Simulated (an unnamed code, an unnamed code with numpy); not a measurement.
# Ca2Si: photoexcited carriers and the lattice, part 2 of 2

Aim: how do the phonons, stress and gap of Ca2Si respond when electrons are lifted over the gap? The cell was relaxed beforehand at this level; its volume lies 6.9 % under that of the starting entry.

unnamed code; DFT LDA, scalar-relativistic, plane waves, PAW.

So far, gap on the ground-state mesh (eV): step 2 (tight relaxation) 0.401; step 3 (self-consistent run, excited electrons 0 e/cell) 0.401. The relaxed cell has a = 7.002 Å (conventional setting).

### 7. Self-consistent run, excited carriers

The input, input.yaml:

```yaml
crystal:
  lattice:
    - [0.0, 3.5012253183, 3.5012253183]
    - [3.5012253183, 0.0, 3.5012253183]
    - [3.5012253183, 3.5012253183, 0.0]
  atoms:
    - { symbol: Ca, position: [0.75, 0.75, 0.75] }
    - { symbol: Ca, position: [0.25, 0.25, 0.25] }
    - { symbol: Si, position: [0.0, 0.0, 0.0] }
kpoints:
  mp_grid: { grid: [8, 8, 8] }
hamiltonian:
  xc: lda
scf:
  occupations: { method: fermi_dirac, width: 0.05, conduction_electrons: 0.12 }
  n_extra_bands: 9
output:
  forces: true
  stress: true
  eigenvalues: true
  populations: true
```

Command:

```bash
dft run input.yaml --threads 4 --pin off --max-ram 8192MiB --backend cpu --events-out ev --progress --plain --runs-dir out
```

Numbers of over 12 decimals in the logs are rounded to 6 here.

What it wrote:

```text
[...]
Crystal: 3 atoms, lattice volume = 85.840 Å³
Basis set: ecut = 420 eV, 1687 PW (Γ)
Bands: 22, of which v1, the nominal top of the filled ones, is band 12 counted from 1 (11 counted from 0)
Symmetry: 48 space group operations
[...]
k-points: 29 of 512
[...]
k-point 2: bands = [... 8 lower, -0.9527, 4.0255, 5.0950, 5.0950, 7.3926, 7.3926, 8.5810, 9.4952, ... 6 higher]
  k-point 28: bands = [... 8 lower, -0.3074, 4.1571, 4.1571, 5.1145, 6.4604, 7.9971, 7.9971, 8.9028, ... 6 higher]
--- Löwdin populations: 3 sites ---
  site symbol       q [e]
     0     Ca      8.5873
     1     Ca      8.5873
     2     Si      6.1345
  spilling = 0.028789 (of n_electrons = 24.000000)
[key lines of the parts left out:]
SCF converged after 7 iterations
Free energy (F): -4155.263441 eV
Fermi energy:    5.816798 (holes 5.447994, electrons 6.185602) eV
P = ⅓ Tr σ = -0.2253 GPa (-2.253 kbar)
```

It took 0.88 s on 4 threads of Arm Neoverse V2, shared host; peak memory 0.34 GiB; 3 s of CPU time.

### 8. Phonons, excited electrons 0.12 e/cell

input.yaml, as its differences from that of step 7:

```diff
@@ -17,5 +17,5 @@
 output:
-  forces: true
-  stress: true
   eigenvalues: true
-  populations: true
+phonons:
+  method: fd
+  supercell: [1, 1, 1]
```

What it wrote:

```text
[...]
Crystal: 3 atoms, lattice volume = 85.840 Å³
Basis set: ecut = 420 eV, 1687 PW (Γ)
Bands: 22, of which v1, the nominal top of the filled ones, is band 12 counted from 1 (11 counted from 0)
Symmetry: 48 space group operations
k-points: 29 of 512
[...]
SCF iter   1: F=—  HF=-4155.578637 eV  |F-HF|=—  |Δ(HF+E_count)|=         —  Δρ=2.24e-2  dr2=1.03e0  ethr=3.10e-3  ⟨swp⟩=7.8  Hψ=4011  notcnv=0  defer=5
[...]
k-point 2: bands = [... 8 lower, -0.9527, 4.0255, 5.0950, 5.0950, 7.3927, 7.3927, 8.5810, 9.4953, ... 6 higher]
  k-point 28: bands = [... 8 lower, -0.3074, 4.1571, 4.1571, 5.1144, 6.4605, 7.9972, 7.9972, 8.9028, ... 6 higher]
[...]
ASR residual: 5.658e-5 → 0.000e0 eV/Å²; symmetrization residual: 9.959e-5 eV/Å²
  largest component of a force at the reference: 6.5e-17 eV/Å
  ASR residual per site (eV/Å²): 5.66e-5 5.66e-5 7.16e-7
  Γ frequencies (cm⁻¹): 0.00 0.00 0.00 192.55 192.55 192.55 232.75 232.75 232.75
[...]
[key lines of the parts left out:]
SCF converged after 9 iterations
Free energy (F): -4155.263441 eV
Fermi energy:    5.816804 (holes 5.447984, electrons 6.185624) eV
```

The job ended after 5.3 s (4 threads; peak memory 0.45 GiB; 20 s of CPU time).

### 9. Self-consistent run, excited carriers

input.yaml, the sections that differ from step 8:

```yaml
scf:
  occupations: { method: fermi_dirac, width: 0.05, conduction_electrons: 0.3 }
  n_extra_bands: 9
output:
  forces: true
  stress: true
  eigenvalues: true
  populations: true
# crystal, kpoints, hamiltonian: as in step 8
# phonons: removed
```

What it wrote:

```text
[...]
Crystal: 3 atoms, lattice volume = 85.840 Å³
Basis set: ecut = 420 eV, 1687 PW (Γ)
Bands: 22, of which v1, the nominal top of the filled ones, is band 12 counted from 1 (11 counted from 0)
Symmetry: 48 space group operations
[...]
k-points: 29 of 512
[...]
k-point 2: bands = [... 8 lower, -1.0349, 3.9857, 5.0397, 5.0397, 7.3920, 7.3920, 8.5517, 9.4907, ... 6 higher]
  k-point 28: bands = [... 8 lower, -0.4036, 4.1139, 4.1139, 5.0751, 6.4482, 7.9893, 7.9893, 8.9074, ... 6 higher]
--- Löwdin populations: 3 sites ---
  site symbol       q [e]
     0     Ca      8.5776
     1     Ca      8.5776
     2     Si      6.0243
  spilling = 0.034189 (of n_electrons = 24.000000)
[key lines of the parts left out:]
SCF converged after 7 iterations
Free energy (F): -4155.096882 eV
Fermi energy:    5.866748 (holes 5.327892, electrons 6.405603) eV
P = ⅓ Tr σ = -0.5169 GPa (-5.169 kbar)
```

The job ended after 0.88 s (4 threads; peak memory 0.34 GiB; 3 s of CPU time).

### 10. Phonons, excited electrons 0.3 e/cell

input.yaml, as its differences from that of step 9:

```diff
@@ -17,5 +17,5 @@
 output:
-  forces: true
-  stress: true
   eigenvalues: true
-  populations: true
+phonons:
+  method: fd
+  supercell: [1, 1, 1]
```

What it wrote:

```text
[...]
Crystal: 3 atoms, lattice volume = 85.840 Å³
Basis set: ecut = 420 eV, 1687 PW (Γ)
Bands: 22, of which v1, the nominal top of the filled ones, is band 12 counted from 1 (11 counted from 0)
Symmetry: 48 space group operations
k-points: 29 of 512
[...]
SCF iter   1: F=—  HF=-4155.340527 eV  |F-HF|=—  |Δ(HF+E_count)|=         —  Δρ=2.05e-2  dr2=7.83e-1  ethr=3.10e-3  ⟨swp⟩=7.8  Hψ=4011  notcnv=0  defer=5
[...]
k-point 2: bands = [... 8 lower, -1.0349, 3.9857, 5.0397, 5.0397, 7.3920, 7.3920, 8.5517, 9.4907, ... 6 higher]
  k-point 28: bands = [... 8 lower, -0.4036, 4.1139, 4.1139, 5.0752, 6.4482, 7.9893, 7.9893, 8.9074, ... 6 higher]
[...]
ASR residual: 1.153e-4 → 0.000e0 eV/Å²; symmetrization residual: 1.451e-4 eV/Å²
  largest component of a force at the reference: 2.3e-17 eV/Å
  ASR residual per site (eV/Å²): 2.64e-5 2.64e-5 1.15e-4
  Γ frequencies (cm⁻¹): 0.00 0.00 0.00 188.73 188.73 188.73 236.68 236.68 236.68
[...]
[key lines of the parts left out:]
SCF converged after 9 iterations
Free energy (F): -4155.096882 eV
Fermi energy:    5.866762 (holes 5.327906, electrons 6.405618) eV
```

The job ended after 5.3 s (4 threads; peak memory 0.45 GiB).

### 11. The series

This step: DFT LDA, scalar-relativistic, plane waves, PAW (unnamed code with numpy post-processing).

At the cell of the ground state; adiabatic phonons, no LO-TO term. Series, by row:

```
x electrons a cell held in the conduction bands (e/cell)  carriers (cm^-3)  pressure change (GPa)  gap between the band sets (eV)  Fermi level - valence top (eV)  largest force component (eV/Å)  highest Γ mode (cm⁻¹)  lowest optical Γ mode (cm⁻¹)  lowest mode off Γ (cm⁻¹)
                                                       0                 0                 -0.002                          0.4014                               -                               0                  228.4                         195.3                         -
                                                    0.03           3.49e20                 -0.062                          0.4141                               -                               0                  229.8                         194.5                         -
                                                    0.12           1.40e21                 -0.227                          0.4516                               -                               0                  232.8                         192.6                         -
                                                     0.3           3.49e21                 -0.519                           0.526                               -                               0                  236.7                         188.7                         -
```

The frequency by x electrons a cell held in the conduction bands:

```csv
x electrons a cell held in the conduction bands (e/cell),highest Γ mode (cm⁻¹),lowest optical Γ mode (cm⁻¹)
0.000,228,195
0.030,230,194
0.120,233,193
0.300,237,189
```

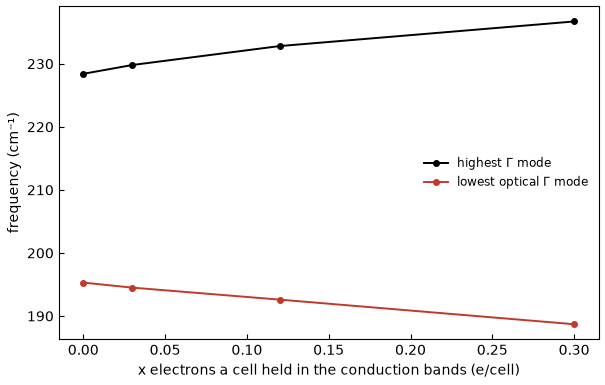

Frequency, plotted against x electrons a cell held in the conduction bands.

### 12. Results

```json
{
  "x electrons a cell held in the conduction bands (e/cell), first and last": "0 and 0.3",
  "carriers (cm^-3), first and last": "0 and 3.49e21",
  "pressure change (GPa), first and last": "-0.002 and -0.519",
  "gap between the band sets (eV), first and last": "0.4014 and 0.526",
  "highest Γ mode (cm⁻¹), first and last": "228.4 and 236.7",
  "lowest optical Γ mode (cm⁻¹), first and last": "195.3 and 188.7"
}
```

What this shows: With 0.3 excited electrons a cell the highest zone-centre frequency rises by 3.6 %. The highest zone-centre frequency goes from 228 to 237 cm⁻¹ at the last point. At the last point the carriers lower the mean pressure on the clamped cell by 0.5 GPa. Frequencies are ranked by size, not followed by pattern, so where modes cross a single mode can soften far more than these figures show. In the members of the series only the zone centre was solved for the phonons. The ions stay at their ground-state places. The gap column is the Kohn–Sham value and leaves out the change in screened exchange among the carriers. Electrons and holes keep separate Fermi levels, as after a light pulse and before recombination.

[Launcher and loader lines and one remark on files are left out of these logs.]

[Logs are printed without paths, hosts, clocks, repeated set-up lines and the standing remarks that a program may print on its own settings, such as how far it seeks lower states.]

[Hosts, paths, dates, database ids (printed as entryN), source tags and the programs' standing remarks are cut or masked in the printed files.]
